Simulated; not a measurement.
**GaGeO (quartet): from a generated start to a stationary point**

Where does this start of GaGeO (quartet) end when it is relaxed?

Program: an electronic-structure code, Gaussian basis. Level of theory: UKS PBE0/def2-TZVP. These are calculated values, not measurements.

### 1 Starting geometry

3 atoms, charge 0, spin multiplicity 4.

Atoms are counted from 1 here; the program's logs count them from 0.

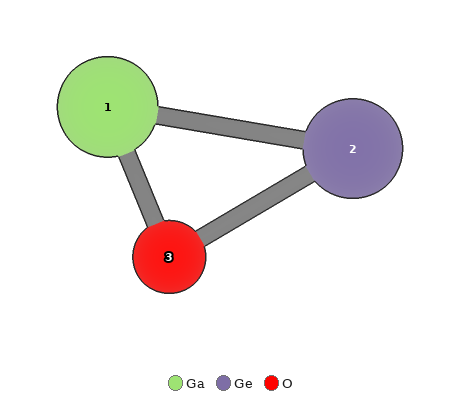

The starting geometry (gallium green, germanium purple, oxygen red); atoms are numbered from 1 in the order of the file.

As a file:

```xyz
3
charge 0, multiplicity 4
Ga   -0.8584   -0.9779   -0.0082
Ge    0.6369    1.1723    0.0097
O     0.8489   -1.0608   -0.0084
```

The start was built by rule and, where that kept it together, relaxed with GFN2-xTB. Sticks and bond lists go by distance. No spin-orbit coupling is included. 

### 2 Relaxation

Input file in.yaml:

```yaml
crystal:
  periodic: [false, false, false]
  atoms:
    - {symbol: Ga, position_ang: [-0.858361, -0.977947, -0.008211]}
    - {symbol: Ge, position_ang: [0.636916, 1.172319, 0.009736]}
    - {symbol: O, position_ang: [0.848902, -1.060781, -0.008420]}
basis:
  gaussian: {orbitals: def2-TZVP}
magnetization: {spin_polarized: true, initial_magnetization: 3}
hamiltonian: {xc: pbe0}
relax: {f_tol: 0.004, max_steps: 80}
```

The run is started by

```
$ dft run in.yaml --threads 1 --pin off --events-out ev --progress --plain --max-ram 2176MiB
```

The log of the run, cut to the lines that bear on the results:

```text
Functional definition: PBE0
  name "PBE0"
  cite "Adamo & Barone, J. Chem. Phys. 110, 6158 (1999) doi:10.1063/1.478522"
  cite "Perdew, Burke & Ernzerhof, Phys. Rev. Lett. 77, 3865 (1996) doi:10.1103/PhysRevLett.77.3865"
  parent pbe
[...]
887 factors; integrals over basis functions are off by at most 3.6e-4 eV
[...]
mean field -110925.43828160 eV, -4076.4346688862 hartree, gradient 1.8e-5 eV, S^2 3.763215; 3 other end points of the search recorded, 0 dependent functions left out
[...]
reference -110925.43830639 eV, -4076.4346697971 hartree; 37, 34 occupied and 90, 93 virtual orbitals, 887 factors
relax step   1: F+E_penalty+E_count = -110925.43828160 eV  Δ(F+E_penalty+E_count) = +0.000e0 eV  max|allowed force component| = 1.643e0 eV/Å  Δτ_max = 0.0000 Å  (76 SCF iters, accepted)
[...]
relax step   6: F+E_penalty+E_count = -110925.78487969 eV  Δ(F+E_penalty+E_count) = -1.073e-3 eV  max|allowed force component| = 6.061e-3 eV/Å  Δτ_max = 0.0076 Å  (41 SCF iters, accepted)
[...]
relax step   7: F+E_penalty+E_count = -110925.78488709 eV  Δ(F+E_penalty+E_count) = -7.394e-6 eV  max|allowed force component| = 9.542e-4 eV/Å  Δτ_max = 0.0009 Å  (39 SCF iters, accepted)
887 factors; integrals over basis functions are off by at most 4.1e-4 eV
[...]
mean field -110925.78488709 eV, -4076.4474064029 hartree, gradient 1.9e-5 eV, S^2 3.761939; 5 other end points of the search recorded, 0 dependent functions left out
[...]
reference -110925.78491177 eV, -4076.4474073101 hartree; 37, 34 occupied and 90, 93 virtual orbitals, 887 factors
Total energy: -110925.78491177 eV, -4076.4474073101 hartree
Atom 0 at    -0.915715    -0.951458    -0.008011 Å, force     0.000954     0.000714     0.000006 eV/Å
Atom 1 at     0.630569     0.987536     0.008227 Å, force    -0.000666    -0.000003    -0.000000 eV/Å
Atom 2 at     0.912602    -0.902487    -0.007111 Å, force    -0.000288    -0.000711    -0.000006 eV/Å
Dipole moment:    -0.514051    -0.125965    -0.001168 e Å
```

Run time: 48 s. Hardware: 1 thread of Intel Xeon 6975P-C, shared host; peak memory 0.38 GiB.

Relaxation path: (the energy doesn't fall at every step)

```csv
step,energy from step 1 (eV),largest force component (eV/Å)
1,0.0000,1.6434
2,-0.2047,1.0213
3,-0.1682,2.4779
4,-0.3196,0.6516
5,-0.3455,0.1400
6,-0.3466,0.0061
7,-0.3466,0.0010
```

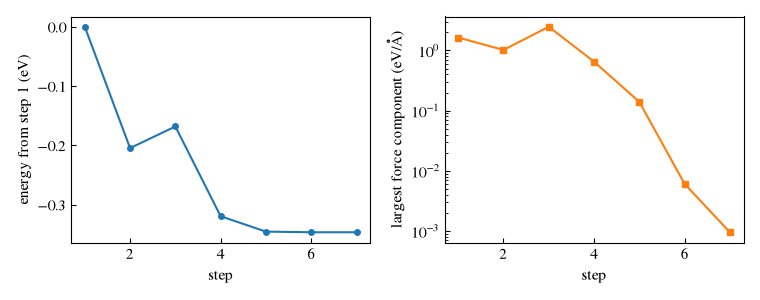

Energy and force, step by step.

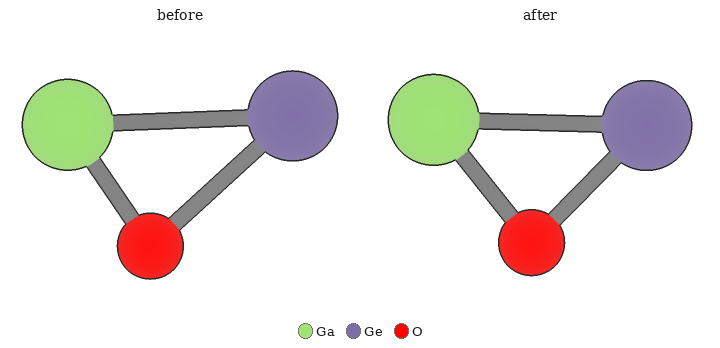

The geometry before (left) and after (right).

Distances of close pairs at the start and the end, largest changes first:

```csv
bond,before (Å),after (Å),change (Å)
Ge2–O3,2.243,1.911,-0.332
Ga1–Ge2,2.619,2.480,-0.139
Ga1–O3,1.709,1.829,+0.120
```

Mulliken charges at the end point, from the report:

```csv
atom,value (e)
Ga1,0.34
Ge2,0.05
O3,-0.39
```

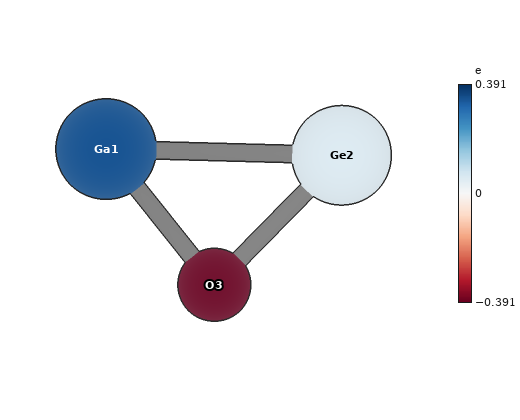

Mulliken charges at the end point, from the report, as colours on the atoms.

At the end: Bond lengths: Ga1–Ge2 2.480 Å, Ga1–O3 1.829 Å, Ge2–O3 1.911 Å. Angles: Ge2–Ga1–O3 49.9°, Ga1–Ge2–O3 47.1°, Ga1–O3–Ge2 83.0°.

### 3 Results

| quantity | value |
| --- | --- |
| steps | 7 |
| energy gained | 0.347 eV |
| shift from the start (rms) | 0.150 Å |
| total energy | -110925.7849 eV |
| dipole moment | 2.54 D |
| ⟨S²⟩ | 3.762 |

In words: The bonds of the start are those of the end. Ge2–O3 went from 2.243 to 1.911 Å. No vibrations were run, so this is a stationary point, not a proven minimum, and this spin need not be the ground state's.
